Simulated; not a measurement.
**Run report: V4Cu3AgO12, geometry relaxation (part 1 of 2)**

V4Cu3AgO12 (Im-3, 20 atoms in the cell), computed with DFT, PBE, plane-wave PAW, default files, scalar-relativistic, no spin polarisation.

Its volume is 0.97 times that of the source entry. It belongs to a series of runs on one base structure; here: volume scaled by 0.97, ions relaxed.

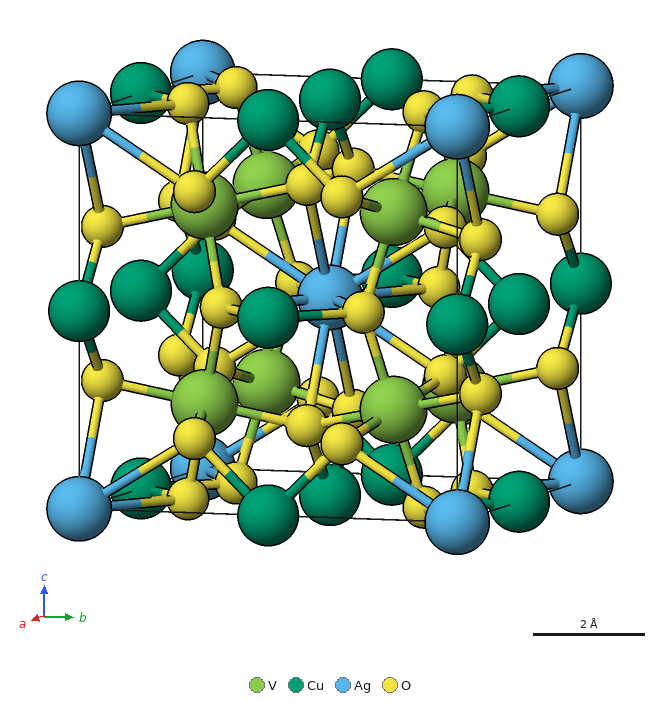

*The structure as given in the input (ball-and-stick view of the cell 2 times as large as that of the calculation, set on its symmetry axes, seen slightly off an axis). An atom can appear more than once, as a periodic image.*

Input file:
```yaml
crystal:
  lattice:
    - [-3.6027546581, 3.6027546581, 3.6027546581]
    - [3.6027546581, -3.6027546581, 3.6027546581]
    - [3.6027546581, 3.6027546581, -3.6027546581]
  atoms:
    - { symbol: V, position: [0.5, 0.5, 0.5] }
    - { symbol: V, position: [0.0, 0.0, 0.5] }
    - { symbol: V, position: [0.5, 0.0, 0.0] }
    - { symbol: V, position: [0.0, 0.5, 0.0] }
    - { symbol: Cu, position: [0.0, 0.5, 0.5] }
    - { symbol: Cu, position: [0.5, 0.0, 0.5] }
    - { symbol: Cu, position: [0.5, 0.5, 0.0] }
    - { symbol: Ag, position: [0.0, 0.0, 0.0] }
    - { symbol: O, position: [0.1877717962, 0.3050582597, 0.492830056] }
    - { symbol: O, position: [0.8122282038, 0.6949417403, 0.507169944] }
    - { symbol: O, position: [0.8122282038, 0.3050582597, 0.1172864635] }
    - { symbol: O, position: [0.1877717962, 0.6949417403, 0.8827135365] }
    - { symbol: O, position: [0.492830056, 0.1877717962, 0.3050582597] }
    - { symbol: O, position: [0.507169944, 0.8122282038, 0.6949417403] }
    - { symbol: O, position: [0.1172864635, 0.8122282038, 0.3050582597] }
    - { symbol: O, position: [0.8827135365, 0.1877717962, 0.6949417403] }
    - { symbol: O, position: [0.3050582597, 0.492830056, 0.1877717962] }
    - { symbol: O, position: [0.6949417403, 0.507169944, 0.8122282038] }
    - { symbol: O, position: [0.3050582597, 0.1172864635, 0.8122282038] }
    - { symbol: O, position: [0.6949417403, 0.8827135365, 0.1877717962] }
kpoints:
  mp_grid: { grid: [4, 4, 4] }
scf:
  occupations: { method: fermi_dirac, width: 0.05 }
hamiltonian:
  xc: pbe
  pseudopotentials: { kind: paw }
output:
  forces: true
  stress: true
  populations: true
  efg:
    quadrupole_moments_barn: { V: -0.052, Cu: -0.22, O: -0.02558 }
    contact_densities: true
relax:
  f_tol: 0.02
  max_steps: 60
```

Run on 2 threads of Intel Xeon @ 2.50GHz (Skylake/Cascade Lake), 189 GiB of memory available, shared host.

Command:
```bash
dft run input.yaml --threads 2 --pin off --max-ram 5120MiB --backend cpu --events-out ev --progress --plain --runs-dir out
```

Log:
```
Warning: output.stress: scf.convergence.dr2_threshold = 1e-7 eV (the SCF's general default) is looser than the 2e-9 eV advised for a printed stress (1e-10 eV for each atom of the cell: 20). What an SCF threshold leaves in a stress goes as its square root, and in the free energy as the threshold itself, and one threshold admits the most on a small cell: of the crystals measured, under no hybrid functional and no lock of the moments, on runs that ended without the residual-converged pass, on stresses that held no estimate of that error, the worst erred by over 100 MPa in a component at 1e-7 eV an atom and by under 5 at 1e-10. Every solve of this run answers to scf.convergence.dr2_threshold, and the tensor of one is reported: a single SCF on the reported geometry and on this run's grids (its basis.xc_grid and basis.ecutrho_ratio typed), with scf.convergence.dr2_threshold at 2e-9 eV or tighter, prints it and tightens no other solve. Else set scf.convergence.dr2_threshold to 2e-9 eV or tighter. The threshold is an SCF's pass mark: one that does not reach it within its budget of iterations ends unconverged, or closes short of it on a stop that the run arms, and scf.convergence.dr2_threshold's page says what that costs each kind of run
Ag: output.efg is read without spin–orbit coupling, which moves field gradients at and beside such atoms by some per cent and up to a factor of two; PAW files take it under magnetization.noncollinear and magnetization.spin_orbit
Engine: dft, x86_64-unknown-linux-gnu
Pseudopotentials: kind: paw
Pseudopotential: V, paw, valence charge 13, recommended cutoff 420 eV (normal), V.paw
Pseudopotential: Cu, paw, valence charge 19, recommended cutoff 420 eV (normal), Cu.paw
Pseudopotential: Ag, paw, valence charge 19, recommended cutoff 420 eV (normal), Ag.paw
Pseudopotential: O, paw, valence charge 6, recommended cutoff 420 eV (normal), O.paw
Functional definition: PBE
  parameter kappa = 0.804
  parameter beta = 0.06672455060314922
  exchange = pbe_x(kappa = kappa, mu = beta*pi^2/3)
  correlation = pbe_c(beta = beta)
Crystal: 20 atoms, lattice volume = 187.053 Å³
Basis set: ecut = 420 eV, 3589 PW (Γ), exchange–correlation on 90×90×90 points (8 copies of the dense FFT grid, shifted against one another)
Bands: 120, of which v1, the nominal top of the filled ones, is band 100 counted from 1 (99 counted from 0)
Symmetry: 24 space group operations
Space group: Im-3 (ITA 204), of the structure as read, at distance tolerance 5.7e-5 Å
k-points: 8 of 64
Non-local potential: V, projectors of the file, l = 0: 3, l = 1: 2, l = 2: 3, l = 3: 1
Non-local potential: Cu, projectors of the file, l = 0: 3, l = 1: 2, l = 2: 3, l = 3: 1
Non-local potential: Ag, projectors of the file, l = 0: 3, l = 1: 2, l = 2: 2, l = 3: 1
Non-local potential: O, projectors of the file, l = 0: 2, l = 1: 2, l = 2: 1
PAW form: soft (Blöchl's): semilocal exchange-correlation on the pseudo side does not see the compensation charge
PAW one-centre angular grid: V, 590 points (default); XC on 64 Gauss nodes
PAW one-centre angular grid: Cu, 590 points (default); XC on 64 Gauss nodes
PAW one-centre angular grid: Ag, 590 points (default); XC on 64 Gauss nodes
PAW one-centre angular grid: O, 110 points (default); XC on 64 Gauss nodes
Initial density: superposition of atomic densities (neutral atoms: chi_scale 0, normalization atom), corrected by the library's trained network
Initial wavefunctions: pseudopotential atomic-orbital guess
Functional: x = pbe(κ = 0.804, μ = 0.2195149727645171), c = pbe(β = 0.06672455060314922)
SCF iter   1: F=—  HF=-45927.259725 eV  |F-HF|=—  |Δ(HF+E_count)|=         —  Δρ=1.40e-2  dr2=2.70e-1  ethr=1.77e-3  ⟨swp⟩=5.0  Hψ=3189  notcnv=0  defer=10
preconditioner: auto → Resta (q_TF=auto, 2.759 Å⁻¹)  ε∞=14.9  [insulator: Δε(μ)=0.126 eV  Ē_g=8.498 eV  σ=0.050 eV  W_gap=0.51  n_scr=78 (ndim 8)  ℏωp=31.7 eV  f_vac=0.000  D(μ)=4.00/eV (n_scr^D=18)  ε∞_Penn≈14.9]
SCF iter   2: F=—  HF=-45927.230347 eV  |F-HF|=—  |Δ(HF+E_count)|=   2.94e-2  Δρ=3.67e-3  dr2=1.86e-2  ethr=1.35e-4  ⟨swp⟩=2.0  Hψ=1229  notcnv=0  defer=25
SCF iter   3: F=—  HF=-45927.226680 eV  |F-HF|=—  |Δ(HF+E_count)|=   3.67e-3  Δρ=2.01e-3  dr2=6.85e-3  ethr=9.29e-6  ⟨swp⟩=2.8  Hψ=1737  notcnv=0  defer=25
SCF iter   4: F=—  HF=-45927.226040 eV  |F-HF|=—  |Δ(HF+E_count)|=   6.40e-4  Δρ=5.52e-4  dr2=3.19e-4  ethr=3.43e-6  ⟨swp⟩=2.1  Hψ=1277  notcnv=0  defer=25
SCF iter   5: F=—  HF=-45927.226106 eV  |F-HF|=—  |Δ(HF+E_count)|=   6.65e-5  Δρ=1.20e-4  dr2=1.68e-5  ethr=1.59e-7  ⟨swp⟩=2.0  Hψ=1363  notcnv=0  defer=25
SCF iter   6: F=-45927.226106 eV  HF=-45927.226108 eV  |F-HF|=2.08e-6  |Δ(HF+E_count)|=   1.77e-6  Δρ=3.48e-5  dr2=2.29e-6  ethr=5.00e-9  ⟨swp⟩=3.9  Hψ=3088  notcnv=0
SCF 1 converged in 6 iterations: F = -45927.226106 eV  dr2 = 2.29e-6
  greatest PAW one-centre occupation: 1.000 electrons in one spin orbital (limit 2), on the Cu atom at site 6 (counted from 0), in its partial waves of l = 0
relax step   1: F+E_penalty+E_count = -45927.22610598 eV  Δ(F+E_penalty+E_count) = +0.000e0 eV  max|allowed force component| = 3.887e-2 eV/Å  Δτ_max = 0.0000 Å  (6 SCF iters, dr2 threshold 1.00e-5 eV, accepted)
Initial density: handed on by an earlier stage of this run
Initial wavefunctions: those handed on with the density
iter 1 solved again at ethr=8.16e-7 eV; its pass at ethr=3.10e-3 eV (dr2=1.63e-3 eV) is discarded
SCF iter   1: F=—  HF=-45927.226870 eV  |F-HF|=—  |Δ(HF+E_count)|=         —  Δρ=9.99e-4  dr2=1.64e-3  ethr=8.16e-7  ⟨swp⟩=1.0  Hψ=2272  notcnv=0  defer=34
preconditioner: auto → Resta (q_TF=auto, 2.759 Å⁻¹)  ε∞=14.9  [insulator: Δε(μ)=0.147 eV  Ē_g=8.496 eV  σ=0.050 eV  W_gap=0.61  n_scr=78 (ndim 8)  ℏωp=31.7 eV  f_vac=0.000  D(μ)=5.42/eV (n_scr^D=42)  ε∞_Penn≈14.9]
SCF iter   2: F=—  HF=-45927.226771 eV  |F-HF|=—  |Δ(HF+E_count)|=   9.95e-5  Δρ=1.59e-4  dr2=5.34e-5  ethr=8.16e-7  ⟨swp⟩=1.0  Hψ=926  notcnv=0  defer=34
SCF iter   3: F=—  HF=-45927.226923 eV  |F-HF|=—  |Δ(HF+E_count)|=   1.52e-4  Δρ=1.42e-4  dr2=4.53e-5  ethr=2.67e-8  ⟨swp⟩=1.9  Hψ=1022  notcnv=0  defer=34
SCF iter   4: F=—  HF=-45927.226920 eV  |F-HF|=—  |Δ(HF+E_count)|=   3.53e-6  Δρ=2.19e-5  dr2=8.42e-7  ethr=2.27e-8  ⟨swp⟩=1.2  Hψ=928  notcnv=0  defer=34
SCF iter   5: F=—  HF=-45927.226919 eV  |F-HF|=—  |Δ(HF+E_count)|=   5.89e-8  Δρ=7.47e-6  dr2=1.43e-7  ethr=4.21e-10  ⟨swp⟩=2.1  Hψ=1361  notcnv=0  defer=34
SCF iter   6: F=-45927.226919 eV  HF=-45927.226919 eV  |F-HF|=1.53e-8  |Δ(HF+E_count)|=   2.47e-8  Δρ=2.90e-6  dr2=2.62e-8  ethr=5.00e-11  ⟨swp⟩=3.8  Hψ=2694  notcnv=0
SCF 2 converged in 6 iterations: F = -45927.226919 eV  dr2 = 2.62e-8
relax step   2: F+E_penalty+E_count = -45927.22691941 eV  Δ(F+E_penalty+E_count) = -8.134e-4 eV  max|allowed force component| = 2.720e-2 eV/Å  Δτ_max = 0.0015 Å  (6 SCF iters, accepted)
SCF iter   1: F=—  HF=-45927.228157 eV  |F-HF|=—  |Δ(HF+E_count)|=         —  Δρ=2.48e-3  dr2=1.03e-2  ethr=4.76e-5  ⟨swp⟩=1.4  Hψ=1172  notcnv=0  defer=34
preconditioner: auto → Resta (q_TF=auto, 2.759 Å⁻¹)  ε∞=14.9  [insulator: Δε(μ)=0.147 eV  Ē_g=8.492 eV  σ=0.050 eV  W_gap=0.62  n_scr=78 (ndim 8)  ℏωp=31.7 eV  f_vac=0.000  D(μ)=5.64/eV (n_scr^D=42)  ε∞_Penn≈14.9]
SCF iter   2: F=—  HF=-45927.227627 eV  |F-HF|=—  |Δ(HF+E_count)|=   5.30e-4  Δρ=4.48e-4  dr2=4.66e-4  ethr=5.16e-6  ⟨swp⟩=1.0  Hψ=1104  notcnv=0  defer=34
SCF iter   3: F=—  HF=-45927.227593 eV  |F-HF|=—  |Δ(HF+E_count)|=   3.46e-5  Δρ=3.71e-4  dr2=3.12e-4  ethr=2.33e-7  ⟨swp⟩=1.6  Hψ=950  notcnv=0  defer=34
SCF iter   4: F=—  HF=-45927.227541 eV  |F-HF|=—  |Δ(HF+E_count)|=   5.13e-5  Δρ=6.29e-5  dr2=9.01e-6  ethr=1.56e-7  ⟨swp⟩=1.1  Hψ=927  notcnv=0  defer=34
SCF iter   5: F=—  HF=-45927.227726 eV  |F-HF|=—  |Δ(HF+E_count)|=   1.84e-4  Δρ=2.07e-5  dr2=1.14e-6  ethr=4.50e-9  ⟨swp⟩=2.0  Hψ=1228  notcnv=0  defer=34
SCF iter   6: F=—  HF=-45927.227725 eV  |F-HF|=—  |Δ(HF+E_count)|=   2.13e-7  Δρ=6.70e-6  dr2=1.50e-7  ethr=5.72e-10  ⟨swp⟩=2.0  Hψ=1272  notcnv=0  defer=34
SCF iter   7: F=-45927.227725 eV  HF=-45927.227725 eV  |F-HF|=5.80e-9  |Δ(HF+E_count)|=   2.72e-9  Δρ=1.73e-6  dr2=9.61e-9  ethr=5.00e-11  ⟨swp⟩=3.9  Hψ=2689  notcnv=0
SCF 3 converged in 7 iterations: F = -45927.227725 eV  dr2 = 9.61e-9
relax step   3: F+E_penalty+E_count = -45927.22772529 eV  Δ(F+E_penalty+E_count) = -8.059e-4 eV  max|allowed force component| = 4.929e-4 eV/Å  Δτ_max = 0.0036 Å  (7 SCF iters, accepted)
```

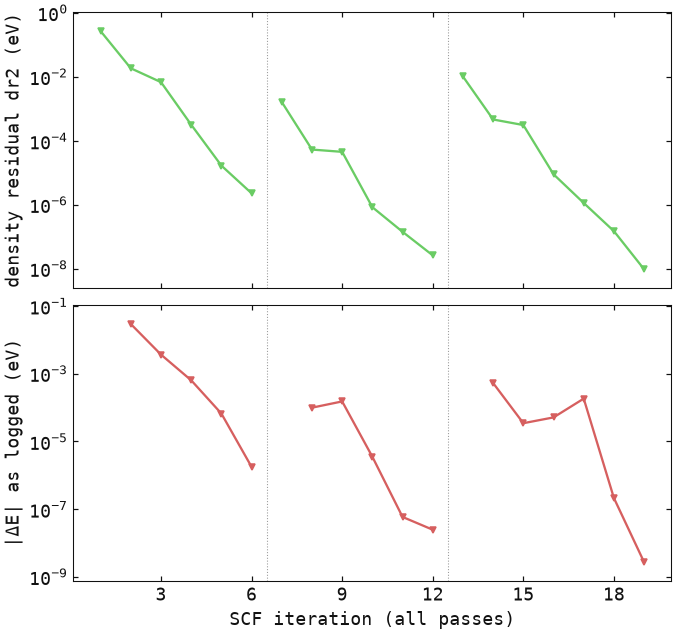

*Convergence of the self-consistent field: density residual dr2 and size of the energy change against the SCF iteration. The dotted lines part the SCF passes of the relaxation: geometry steps, rejected trials and re-solves on a re-selected basis.*

The passes take 6, 6 and 7 iterations.

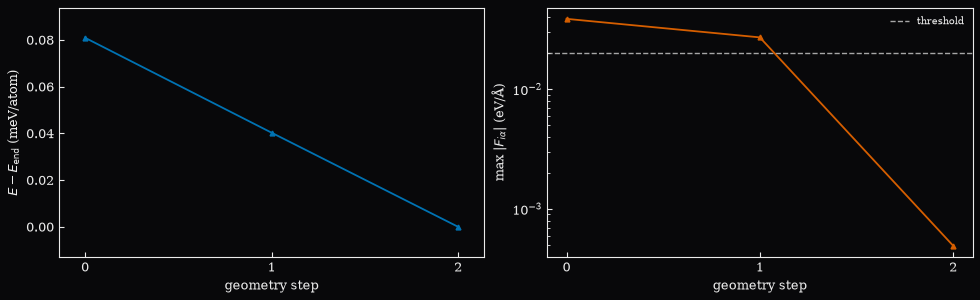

*Progress of the relaxation, step by step (the first geometry is step 0 here and step 1 in the log).*

Over 2 geometry steps the energy falls by 0.1 meV per atom. The largest force component goes from 0.039 to 0.00049 eV/Å. The largest moves, 0.005 Å, are those of 12 atoms (O9, O10, O11, O12 and others). V and Cu and Ag stay in place. The cell stays as it was. Among the contacts that change: Cu5–O10 1.950 → 1.945 Å. The space group stays Im-3 (No. 204). (Atoms are counted from 1 in the order of the input.)

```
NSCF: frozen V_eff on 8 k-points
the band table was solved once a step of the walk had ended and its energy, with any forces and stress, was formed, with the checks that follow a solve (3529 applications of the Hamiltonian). They found nothing against the state; the energy, forces and stress were not computed again (output.eigenvalues in the input reference)
SCF converged after 7 iterations
Free energy (F): -45927.227725 eV
Harris-Foulkes:  -45927.227725 eV  (|F-HF|=5.80e-9)
Internal energy: -45927.178697 eV  (E = F + TS)
E sigma→0 (E₀):  -45927.203211 eV
Entropy (-TS):   -0.049028 eV (-2.451 meV/atom)
Fermi energy:    13.083423 eV
--- Per-component energies (eV) ---
  E_band       = -2138.625435
  E_kinetic    = 4874.141520
  E_local      = -23267.620861  (includes V_loc(G=0)·N_el)
  E_nonlocal   = 1641.770711
  E_hartree    = 9979.976242
  E_xc         = -1857.883045
  E_vxc        = -2369.752055  (∫ρ·V_xc dr)
  E_paw        = -15233.373194  (= ΣΔE_a)
  E_vpaw       = -2977.154449  (= ΣTr[D̂ρ^β])
  E_aug_tail   = 0.032105  (compensation charges beyond the density's cutoff)
  E_ewald      = -22064.222175
  E_smearing   = -0.049028  (= −TS)
  E_closure    = 0.000000  (closes the sum)
  Σ components = -45927.227725   (vs F -45927.227725, Δ=0.00e0)
--- Forces (eV/Å), atoms counted from 1 ---
  atom   1  V      0.00000000    -0.00000000    -0.00000000
  atom   2  V      0.00000000    -0.00000000     0.00000000
  atom   3  V      0.00000000    -0.00000000    -0.00000000
  atom   4  V      0.00000000     0.00000000    -0.00000000
  atom   5  Cu    -0.00000000    -0.00000000     0.00000000
  atom   6  Cu     0.00000000     0.00000000     0.00000000
  atom   7  Cu     0.00000000    -0.00000000    -0.00000000
  atom   8  Ag     0.00000000    -0.00000000     0.00000000
  atom   9  O     -0.00049291     0.00016077    -0.00000000
  atom  10  O      0.00049291    -0.00016077    -0.00000000
  atom  11  O     -0.00049291    -0.00016077     0.00000000
  atom  12  O      0.00049291     0.00016077    -0.00000000
  atom  13  O     -0.00000000    -0.00049291     0.00016077
  atom  14  O      0.00000000     0.00049291    -0.00016077
  atom  15  O     -0.00000000    -0.00049291    -0.00016077
  atom  16  O      0.00000000     0.00049291     0.00016077
  atom  17  O      0.00016077    -0.00000000    -0.00049291
  atom  18  O     -0.00016077     0.00000000     0.00049291
  atom  19  O     -0.00016077    -0.00000000    -0.00049291
  atom  20  O      0.00016077     0.00000000     0.00049291
  max |Σ_I F_I| component: 1.04e-17 eV/Å
--- Stress (GPa, compression-positive) ---
       10.363765      -0.000000      -0.000000
       -0.000000      10.363765      -0.000000
       -0.000000      -0.000000      10.363765
  P = ⅓ Tr σ = 10.3638 GPa (103.638 kbar)
```

Timing: the run behind this (20 atoms in its input) took 34 s of wall time on 2 threads of Intel Xeon at 2.5 GHz (Skylake/Cascade Lake). The machine was shared, so the time is rough. The program was a development build.
